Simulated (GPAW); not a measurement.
# NaC: what the settings do to the optical spectrum

Settings are changed, step by step, from a base run on NaC. The cell comes from an older database entry, whose edges can differ from later determinations, mostly by under a per cent.

Main program and level: GPAW 26.7.0; DFT, RPBE, plane-wave PAW (GPAW data sets), scalar-relativistic, RPA, optical limit.

### 1. Starting point

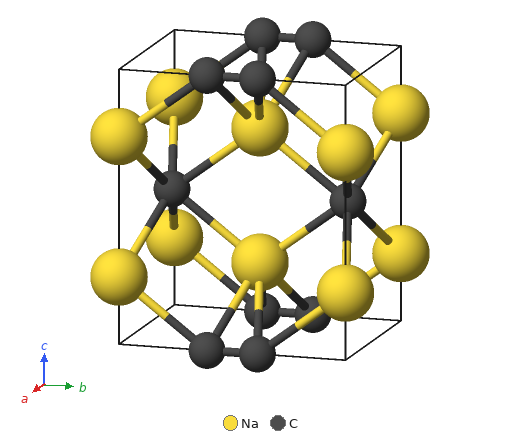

Start, viewed slightly off an axis; sodium yellow, carbon dark grey. This picture shows the conventional cell, with its axes. Some periodic images of atoms are drawn too.

As a file:

```cif
data_structure
_symmetry_space_group_name_H-M 'Immm'
_symmetry_Int_Tables_number 71
_cell_length_a 4.1893
_cell_length_b 5.3862
_cell_length_c 6.4007
_cell_angle_alpha 90.000
_cell_angle_beta 90.000
_cell_angle_gamma 90.000
_cell_volume 144.43
loop_
_atom_site_label
_atom_site_type_symbol
_atom_site_symmetry_multiplicity
_atom_site_Wyckoff_symbol
_atom_site_fract_x
_atom_site_fract_y
_atom_site_fract_z
_atom_site_occupancy
Na1 Na 4 i 0.00000 0.00000 0.24460 1
C1 C 4 g 0.50000 0.88860 0.50000 1
```

### 2. Ground state

The self-consistent density comes first; it also tells whether there is a gap, which decides the occupations and the need for a Drude term.

This step: DFT, RPBE, plane-wave PAW (GPAW data sets), scalar-relativistic, ground state (GPAW 26.7.0).

Input file gs.py:

```python
from ase import Atoms
from ase.dft.bandgap import bandgap
from gpaw import GPAW, PW, FermiDirac

atoms = Atoms(['Na', 'Na', 'C', 'C'],
              cell=[[-2.09465000, 2.69310000, 3.20035000],
                    [2.09465000, -2.69310000, 3.20035000],
                    [2.09465000, 2.69310000, -3.20035000]],
              scaled_positions=[[0.24460000, 0.24460000, 0.00000000],
                                [0.75540000, 0.75540000, 0.00000000],
                                [0.38860000, 0.00000000, 0.38860000],
                                [0.61140000, 0.00000000, 0.61140000]],
              pbc=[True, True, True])
atoms.calc = GPAW(mode=PW(500), xc='RPBE', kpts={'size': (7, 7, 7), 'gamma': True},
                  occupations=FermiDirac(0.05), maxiter=150, txt='gs.txt')
print('energy (eV)', atoms.get_potential_energy())
print('Fermi level (eV)', atoms.calc.get_fermi_level())
print('valence electrons', atoms.calc.get_number_of_electrons())
print('gap (eV)', bandgap(atoms.calc, output=None)[0])
print('direct gap (eV)', bandgap(atoms.calc, direct=True, output=None)[0])
atoms.calc.write('gs.gpw')
```

The run is started by

```bash
$ OMP_NUM_THREADS=1 python gs.py
```

Numbers of over 12 decimals in the logs are rounded to 6 here.

What it wrote:

```text
__  _  _
 | _ |_)|_||  |
 |__||  | ||/\| - 26.7.0

Versions:
  Python: 3.12.14
  ASE:    3.29.0
  Numpy:  2.5.5
  Scipy:  1.18.1
  Libxc:  7.0.0

Input parameters:
  mode=PW(ecut=500.0),
  kpts=MonkhorstPack(size=(7, 7, 7), gamma=True),
  maxiter=150,
  occupations=Occupations(name='fermi-dirac', width=0.05, fixmagmom=False),
  xc=XC(name='RPBE')

Diagonalizing LCAO Hamiltonian
Converting LCAO to pw mode

       Na

[...]
|         16 |        10.878 |     0.000 |
|         17 |        11.365 |     0.000 |

Gap: 3.953 eV
Transition (v -> c):
  (s=0, k=22, n=10, [0.29, 0.29, 0.29]) -> (s=0, k=26, n=11, [0.43, -0.43, 0.00])
Direct/indirect transitions are different
Direct gap: 3.990 eV
Transition at: (s=0, k=26, n=10, [0.43, -0.43, 0.00])

--- standard output ---
energy (eV) -19.084250
Fermi level (eV) 1.723700
valence electrons 22.0
gap (eV) 3.952506
direct gap (eV) 3.990265
[key lines of the parts left out:]
Converged in 9 steps
Free energy:     -19.084250
dipole moment: (-12.210812, 5.703751, -6.778072)  # |e|*Ang
```

It took 31 s on 1 thread of Arm Neoverse V2, shared host; peak memory 0.2 GiB.

This step gave:

| Property | Result |
| --- | --- |
| energy | -19.08 eV |
| Fermi energy | 1.724 eV |
| gap on the k-mesh | 3.953 eV |
| direct gap on the mesh | 3.990 eV |
| electrons | 22 |

There is a gap, 3.95 eV on this mesh (points off the mesh can give less), so no carriers' term is needed.

### 3. Bands for the response

The response needs many more empty bands than the density does.

This step: DFT, RPBE, plane-wave PAW (GPAW data sets), scalar-relativistic, bands at fixed density (GPAW 26.7.0).

Input file nscf.py:

```python
from ase.dft.bandgap import bandgap
from gpaw import GPAW, FermiDirac

calc = GPAW('gs.gpw').fixed_density(kpts={'size': (8, 8, 8), 'gamma': True}, nbands=52, convergence={'bands': 46},
                                    occupations=FermiDirac(0.001), txt='nscf.txt')
print('gap (eV)', bandgap(calc, output=None)[0])
print('direct gap (eV)', bandgap(calc, direct=True, output=None)[0])
print('top band over the Fermi level (eV)', min(calc.get_eigenvalues(kpt=k)[45] for k in range(len(calc.get_ibz_k_points()))) - calc.get_fermi_level())
calc.write('full.gpw', mode='all')
```

The run is started by

```bash
$ OMP_NUM_THREADS=1 python nscf.py
```

What it wrote:

```text
Diagonalizing LCAO Hamiltonian
Converting LCAO to pw mode
convergence criteria:
- Maximum integral of absolute [eigenst]ate change: 4e-08 eV^2 / valence electron
maximum number of iterations: 150

SCF iterations
|iter     |      energy | eigst |  dens |
|iter:   1||             | +3.56 |       |
|iter:   2||             | +2.22 |       |
|iter:   3||             | +1.15 |       |
[...]
|iter:  11||             | -6.75 |       |
|iter:  12||             | -7.35 |       |
|iter:  13||             | -7.86c|       |
SCF steps: 13
  __  _  _
 | _ |_)|_||  |
 |__||  | ||/\| - 26.7.0

Versions:
  Python: 3.12.14
  ASE:    3.29.0
  Numpy:  2.5.5
  Scipy:  1.18.1
  Libxc:  7.0.0

Input parameters:
  mode=PW(ecut=500.0),
  convergence={'bands': 46},
  gpts=array([25, 25, 25]),
  kpts=MonkhorstPack(size=(8, 8, 8), gamma=True),
  maxiter=150,
  nbands=52,
  occupations=Occupations(name='fermi-dirac', width=0.001, fixmagmom=False),
  parallel={},
  xc=XC(name='RPBE')

--- standard output ---
gap (eV) 3.822602
direct gap (eV) 3.852159
top band over the Fermi level (eV) 31.021971
```

Elapsed: 2.8 min, on 1 thread; peak memory 0.34 GiB.

This step gave:

* gap on the k-mesh: 3.823 eV
* direct gap on the mesh: 3.852 eV

### 4. Dielectric function, RPA

Transitions between filled and empty bands, summed over the zone, give the optical response, so mesh, band count and broadening shape it.

The induced potential is part of this response.

This step: DFT, RPBE, plane-wave PAW (GPAW data sets), scalar-relativistic, RPA, optical limit (GPAW 26.7.0).

Input file df.py:

```python
from gpaw.response.df import DielectricFunction

df = DielectricFunction('full.gpw', frequencies={'type': 'nonlinear', 'domega0': 0.03, 'omega2': 8},
                        ecut=30,
                        eta=0.15,
                        nbands=46,
                        txt='df.txt')
for direction in ['x', 'y', 'z']:
    df.get_dielectric_function(xc='RPA', direction=direction, filename=f'df_{direction}.csv')
```

The run is started by

```bash
$ OMP_NUM_THREADS=1 python df.py
```

What it wrote:

```text
Using integrator: PointIntegrator
NonLinearFrequencyDescriptor(from 0.000 to 58.501 eV, 485 points)
Nonperiodic BCs:  [False False False]
Using integrator: PointIntegrator
NonLinearFrequencyDescriptor(from 0.000 to 58.501 eV, 485 points)
Nonperiodic BCs:  [False False False]

Calculating chi0 body with:
    Ground state adapter containing:
    Number of spins: 1
    Number of kpoints: 512
    Number of irreducible kpoints: 95
    Number of completely occupied states: 11
    Number of partially occupied states: 11

    Linear response parametrization:
    q_c: [0.0, 0.0, 0.0]
[...]
Calculating chi0 optical extensions with:
    Ground state adapter containing:
    Number of spins: 1
    Number of kpoints: 512
    Number of irreducible kpoints: 95
    Number of completely occupied states: 11
    Number of partially occupied states: 11

    Linear response parametrization:
    Number of frequency points: 485
    Planewave cutoff: 30.0
    Number of bands: 46
    Number of planewaves: 25
    Broadening (eta): 0.15
Integrating chi0 head and wings.

Symmetries of q_c:
    Direct symmetries (Uq -> q): 8
    Indirect symmetries (TUq -> q): 0
In total 8 allowed symmetries.

95 groups of equivalent kpoints. 81.4453125% reduction.

Integral kind: spectral function wings
```

The job ended after 23 s (1 thread; peak memory 0.24 GiB).

This step gave:

```
electronic dielectric constant ε∞, mean over x, y and z (by symmetry where fewer were run) : 2.303
centre of weight of the strongest loss peak in the window                                  : 13.25 eV
```

The Im ε has structure finer than the step of the table below, so its rows give means over 1 eV, whole bins alone (the curve runs from 0 to 19.9 eV). Peaks (eV: height): E ∥ x 7.3: 2.45, 9.1: 2.42; E ∥ y 7.4: 4.60; E ∥ z 6.8: 1.97, 9.1: 2.48.

Sum at mesh points, not converged in k; values under the direct gap are tails of Lorentzian lines. Table of Im ε by photon energy; means over each step:

| photon energy (eV) | E ∥ x | E ∥ y | E ∥ z |
| --- | --- | --- | --- |
| 1 | 0.00505 | 0.00830 | 0.00587 |
| 2 | 0.0115 | 0.0193 | 0.0138 |
| 3 | 0.0228 | 0.0401 | 0.0302 |
| 4 | 0.0696 | 0.150 | 0.162 |
| 5 | 0.354 | 0.718 | 0.606 |
| 6 | 1.04 | 2.08 | 1.50 |
| 7 | 2.04 | 3.62 | 1.73 |
| 8 | 1.84 | 3.45 | 1.42 |
| 9 | 2.23 | 1.99 | 2.17 |
| 10 | 1.89 | 1.65 | 1.89 |
| 11 | 1.37 | 1.52 | 1.24 |
| 12 | 1.11 | 0.892 | 0.912 |
| 13 | 0.724 | 0.489 | 0.811 |
| 14 | 0.405 | 0.359 | 0.494 |
| 15 | 0.358 | 0.288 | 0.376 |
| 16 | 0.322 | 0.258 | 0.369 |
| 17 | 0.245 | 0.296 | 0.406 |
| 18 | 0.309 | 0.525 | 0.350 |
| 19 | 0.421 | 0.566 | 0.359 |

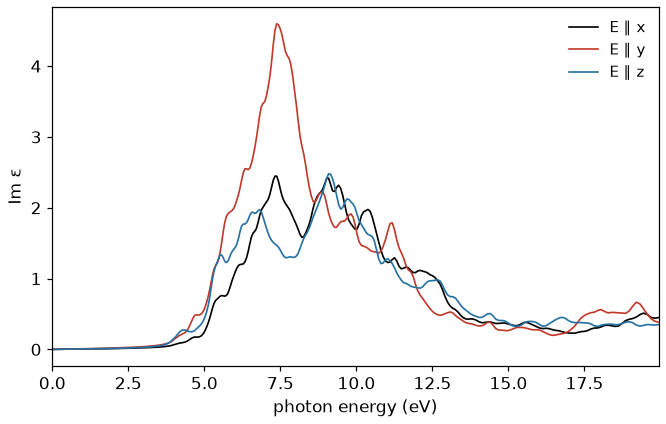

Im ε, plotted against photon energy.

### 5. Long-range kernel, α = 0.5 with scissors of 1.5 eV

The long-range kernel −α/q² adds an attraction of electron and hole with one typed parameter; it suits continuum excitons, not bound series.

This step: DFT, RPBE, plane-wave PAW (GPAW data sets), scalar-relativistic, linear-response TDDFT with the long-range kernel, α = 0.5, optical limit (GPAW 26.7.0).

Input file df.py:

```python
from gpaw.response.df import DielectricFunction

df = DielectricFunction('full.gpw', frequencies={'type': 'nonlinear', 'domega0': 0.03, 'omega2': 8},
                        ecut=30,
                        eta=0.15,
                        nbands=46,
                        eshift=1.5,
                        txt='df.txt')
for direction in ['x']:
    df.get_dielectric_function(xc='LR0.5', direction=direction, filename=f'df_{direction}.csv')
```

The run is started by

```bash
$ OMP_NUM_THREADS=1 python df.py
```

What it wrote:

```text
Using integrator: PointIntegrator
NonLinearFrequencyDescriptor(from 0.000 to 58.501 eV, 485 points)
Nonperiodic BCs:  [False False False]
Using integrator: PointIntegrator
NonLinearFrequencyDescriptor(from 0.000 to 58.501 eV, 485 points)
Nonperiodic BCs:  [False False False]

Calculating chi0 body with:
    Ground state adapter containing:
    Number of spins: 1
    Number of kpoints: 512
    Number of irreducible kpoints: 95
    Number of completely occupied states: 11
    Number of partially occupied states: 11

    Linear response parametrization:
    q_c: [0.0, 0.0, 0.0]
[...]
Calculating chi0 optical extensions with:
    Ground state adapter containing:
    Number of spins: 1
    Number of kpoints: 512
    Number of irreducible kpoints: 95
    Number of completely occupied states: 11
    Number of partially occupied states: 11

    Linear response parametrization:
    Number of frequency points: 485
    Planewave cutoff: 30.0
    Number of bands: 46
    Number of planewaves: 25
    Broadening (eta): 0.15
Integrating chi0 head and wings.

Symmetries of q_c:
    Direct symmetries (Uq -> q): 8
    Indirect symmetries (TUq -> q): 0
In total 8 allowed symmetries.

95 groups of equivalent kpoints. 81.4453125% reduction.

Integral kind: spectral function wings
```

It took 23 s on 1 thread; peak memory 0.23 GiB.

Numbers from this step:

| Item | Value |
| --- | --- |
| electronic dielectric constant ε∞ along x | 2.055 |
| centre of weight of the strongest loss peak in the window | 14.75 eV |

The Im ε has structure finer than the step of the table below, so its rows give means over 2 eV, whole bins alone (the curve runs from 0 to 19.9 eV). Peaks (eV: height): base run 7.3: 2.45, 9.1: 2.42; long-range kernel, α = 0.5 with scissors of 1.5 eV 8.8: 2.73, 10.5: 2.53.

The runs together. Im ε against photon energy; means over each step:

| photon energy (eV) | base run | long-range kernel, α = 0.5 with scissors of 1.5 eV |
| --- | --- | --- |
| 2 | 0.0121 | 0.00705 |
| 4 | 0.0860 | 0.0216 |
| 6 | 1.10 | 0.251 |
| 8 | 2.03 | 1.79 |
| 10 | 1.90 | 2.16 |
| 12 | 1.08 | 1.61 |
| 14 | 0.433 | 0.879 |
| 16 | 0.311 | 0.377 |
| 18 | 0.307 | 0.284 |

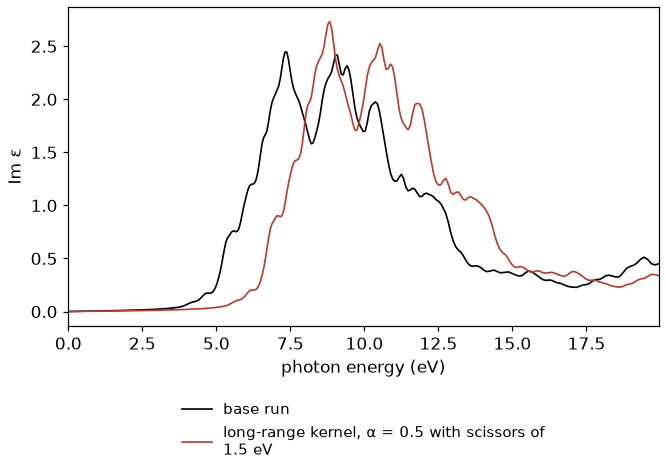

Im ε, plotted against photon energy.

ε∞ along x goes from 2.16 to 2.05 and the centre of weight of the strongest loss peak goes from 13.3 to 14.8 eV, at about the same cost with the bands' step included (this step alone took 23 s, against 23 s). Kernel and scissors change together here, so their effects are mixed. The two runs hold different numbers of directions, so their times don't compare closely.

### 6. Fewer bands

The geometry of step 4 again, with the band count changed.

How many empty bands does the window need?

This step: DFT, RPBE, plane-wave PAW (GPAW data sets), scalar-relativistic, RPA, optical limit (GPAW 26.7.0).

Input file df.py:

```python
from gpaw.response.df import DielectricFunction

df = DielectricFunction('full.gpw', frequencies={'type': 'nonlinear', 'domega0': 0.03, 'omega2': 8},
                        ecut=30,
                        eta=0.15,
                        nbands=22,
                        txt='df.txt')
for direction in ['x']:
    df.get_dielectric_function(xc='RPA', direction=direction, filename=f'df_{direction}.csv')
```

The run is started by

```bash
$ OMP_NUM_THREADS=1 python df.py
```

What it wrote:

```text
Using integrator: PointIntegrator
NonLinearFrequencyDescriptor(from 0.000 to 39.119 eV, 432 points)
Nonperiodic BCs:  [False False False]
Using integrator: PointIntegrator
NonLinearFrequencyDescriptor(from 0.000 to 39.119 eV, 432 points)
Nonperiodic BCs:  [False False False]

Calculating chi0 body with:
    Ground state adapter containing:
    Number of spins: 1
    Number of kpoints: 512
    Number of irreducible kpoints: 95
    Number of completely occupied states: 11
    Number of partially occupied states: 11

    Linear response parametrization:
    q_c: [0.0, 0.0, 0.0]
[...]
Calculating chi0 optical extensions with:
    Ground state adapter containing:
    Number of spins: 1
    Number of kpoints: 512
    Number of irreducible kpoints: 95
    Number of completely occupied states: 11
    Number of partially occupied states: 11

    Linear response parametrization:
    Number of frequency points: 432
    Planewave cutoff: 30.0
    Number of bands: 22
    Number of planewaves: 25
    Broadening (eta): 0.15
Integrating chi0 head and wings.

Symmetries of q_c:
    Direct symmetries (Uq -> q): 8
    Indirect symmetries (TUq -> q): 0
In total 8 allowed symmetries.

95 groups of equivalent kpoints. 81.4453125% reduction.

Integral kind: spectral function wings
```

It took 12 s on 1 thread; peak memory 0.23 GiB.

Read-outs, printed or worked out from the files:

- electronic dielectric constant ε∞ along x: 2.119

The runs together. The Im ε by photon energy; read off at these points:

| photon energy (eV) | base run | fewer bands |
| --- | --- | --- |
| 0.0 | 0 | 0 |
| 1.0 | 0.00500 | 0.00503 |
| 2.0 | 0.0114 | 0.0114 |
| 3.0 | 0.0221 | 0.0222 |
| 4.0 | 0.0661 | 0.0663 |
| 5.0 | 0.248 | 0.249 |
| 6.0 | 1.08 | 1.07 |
| 7.0 | 2.05 | 2.02 |
| 7.3 | 2.42 | 2.36 |
| 7.4 | 2.42 | 2.38 |
| 8.0 | 1.78 | 1.78 |
| 9.0 | 2.39 | 2.35 |
| 10.0 | 1.70 | 1.65 |
| 10.4 | 1.97 | 2.03 |
| 11.0 | 1.24 | - |
| 12.0 | 1.10 | - |
| 13.0 | 0.666 | - |
| 14.0 | 0.398 | - |
| 15.0 | 0.357 | - |
| 16.0 | 0.307 | - |
| 17.0 | 0.231 | - |
| 18.0 | 0.311 | - |
| 19.0 | 0.427 | - |

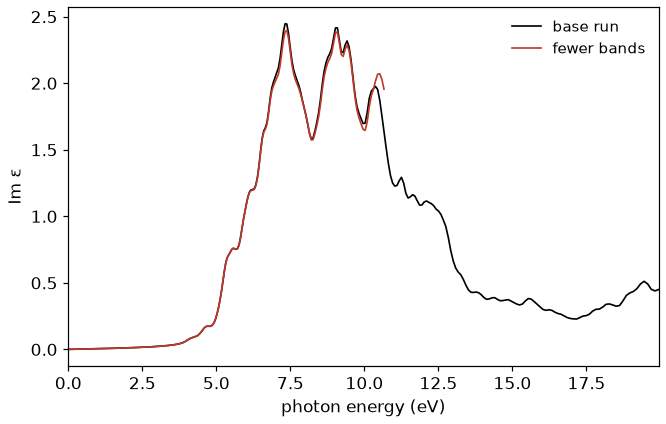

Im ε against photon energy.

ε∞ along x goes from 2.16 to 2.12, at about the same cost with the bands' step included (this step alone took 12 s, against 23 s). The two runs hold different numbers of directions, so their times don't compare closely.

### 7. Scissors of 1 eV

The gap is opened by hand; the transitions move up and the static response falls.

df.py, as its differences from that of step 6:

```diff
@@ -5,3 +5,4 @@
                         eta=0.15,
-                        nbands=22,
+                        nbands=46,
+                        eshift=1,
                         txt='df.txt')
```

The run is started by

```bash
$ OMP_NUM_THREADS=1 python df.py
```

What it wrote:

```text
Using integrator: PointIntegrator
NonLinearFrequencyDescriptor(from 0.000 to 58.501 eV, 485 points)
Nonperiodic BCs:  [False False False]
Using integrator: PointIntegrator
NonLinearFrequencyDescriptor(from 0.000 to 58.501 eV, 485 points)
Nonperiodic BCs:  [False False False]

Calculating chi0 body with:
    Ground state adapter containing:
    Number of spins: 1
    Number of kpoints: 512
    Number of irreducible kpoints: 95
    Number of completely occupied states: 11
    Number of partially occupied states: 11

    Linear response parametrization:
    q_c: [0.0, 0.0, 0.0]
[...]
Calculating chi0 optical extensions with:
    Ground state adapter containing:
    Number of spins: 1
    Number of kpoints: 512
    Number of irreducible kpoints: 95
    Number of completely occupied states: 11
    Number of partially occupied states: 11

    Linear response parametrization:
    Number of frequency points: 485
    Planewave cutoff: 30.0
    Number of bands: 46
    Number of planewaves: 25
    Broadening (eta): 0.15
Integrating chi0 head and wings.

Symmetries of q_c:
    Direct symmetries (Uq -> q): 8
    Indirect symmetries (TUq -> q): 0
In total 8 allowed symmetries.

95 groups of equivalent kpoints. 81.4453125% reduction.

Integral kind: spectral function wings
```

The job ended after 24 s (1 thread; peak memory 0.24 GiB).

This step gave:

```
electronic dielectric constant ε∞ along x                 : 2.052
centre of weight of the strongest loss peak in the window : 14.32 eV
```

The Im ε has structure finer than the step of the table below, so its rows give means over 1 eV, whole bins alone (the curve runs from 0 to 19.9 eV). Peaks (eV: height): base run 7.3: 2.45, 9.1: 2.42; scissors of 1 eV 8.3: 2.45, 10.0: 2.43, 11.4: 2.00.

The runs together. The Im ε by photon energy; means over each step:

| photon energy (eV) | base run | scissors of 1 eV |
| --- | --- | --- |
| 1 | 0.00505 | 0.00344 |
| 2 | 0.0115 | 0.00753 |
| 3 | 0.0228 | 0.0134 |
| 4 | 0.0696 | 0.0242 |
| 5 | 0.354 | 0.0709 |
| 6 | 1.04 | 0.355 |
| 7 | 2.04 | 1.04 |
| 8 | 1.84 | 2.04 |
| 9 | 2.23 | 1.85 |
| 10 | 1.89 | 2.24 |
| 11 | 1.37 | 1.90 |
| 12 | 1.11 | 1.40 |
| 13 | 0.724 | 1.12 |
| 14 | 0.405 | 0.735 |
| 15 | 0.358 | 0.412 |
| 16 | 0.322 | 0.363 |
| 17 | 0.245 | 0.326 |
| 18 | 0.309 | 0.248 |
| 19 | 0.421 | 0.313 |

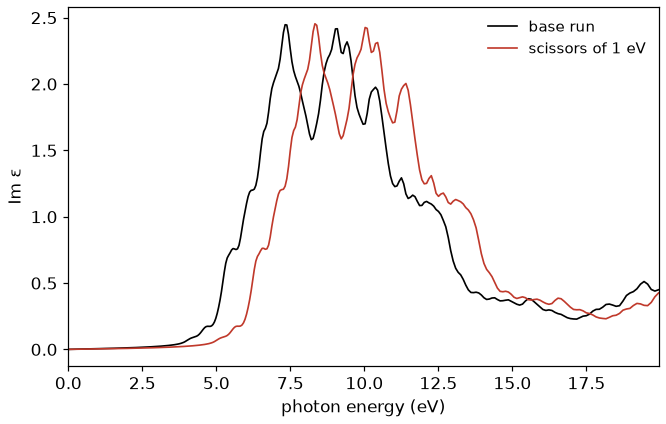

Im ε, plotted against photon energy.

ε∞ along x goes from 2.16 to 2.05 and the centre of weight of the strongest loss peak goes from 13.3 to 14.3 eV, at about the same cost with the bands' step included (this step alone took 24 s, against 23 s). The two runs hold different numbers of directions, so their times don't compare closely.

### 8. Runs side by side

Times include the step that made the bands; memory is that of the last step alone.

Times are for 1 thread of Arm Neoverse V2, shared host. The runs compared:

| no. | run | electronic dielectric constant ε∞ along x | time | memory (GiB) |
| --- | --- | --- | --- | --- |
| 1 | dielectric function, RPA | 2.158 | 3.2 min | 0.24 |
| 2 | long-range kernel, α = 0.5 with scissors of 1.5 eV | 2.055 | 3.2 min | 0.23 |
| 3 | fewer bands | 2.119 | 3 min | 0.23 |
| 4 | scissors of 1 eV | 2.052 | 3.3 min | 0.24 |

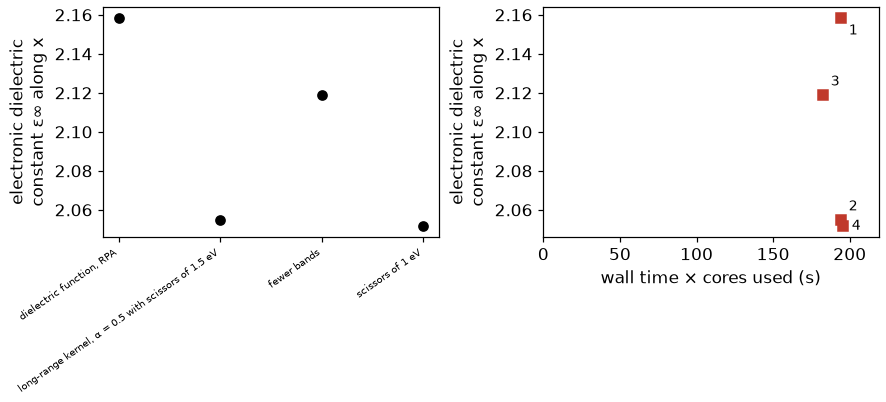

The series as plots; the last panel sets the first result against cost, with the runs numbered as in the table.

### 9. What came out

* electronic dielectric constant ε∞, mean over x, y and z (by symmetry where fewer were run) (RPA): 2.30
* centre of weight of the strongest loss peak in the window, first axis: 13.3 eV

In words: ε∞ moves most in “scissors of 1 eV, E ∥ x” (-5 %), “long-range kernel, α = 0.5 with scissors of 1.5 eV, E ∥ x” (-5 %) and “fewer bands, E ∥ x” (-2 %). On the mesh the gap is 3.82 eV and the least direct gap 3.85 eV. Across the runs of step 8 the electronic dielectric constant ε∞ along x runs from 2.05 (scissors of 1 eV) to 2.16 (dielectric function, RPA). In the base spectrum excitons and phonon-assisted transitions are missing; RPBE gaps are as a rule too small, which pulls the onset down and ε∞ up. Long-range and bootstrap kernels model the attraction of electron and hole only roughly. In the base run the sum runs over mesh points 0.24 Å⁻¹ apart with no interpolation, so peaks are partly noise of the mesh and static values carry its error.

[Machine, clock and banner lines and Python warnings are left out of the logs.]

[Logs are printed without paths, hosts, clocks, repeated set-up lines and the standing remarks that a program may print on its own settings, such as how far it seeks lower states.]

[Hosts, paths, dates, database ids (printed as entryN), source tags and the programs' standing remarks are cut or masked in the printed files.]
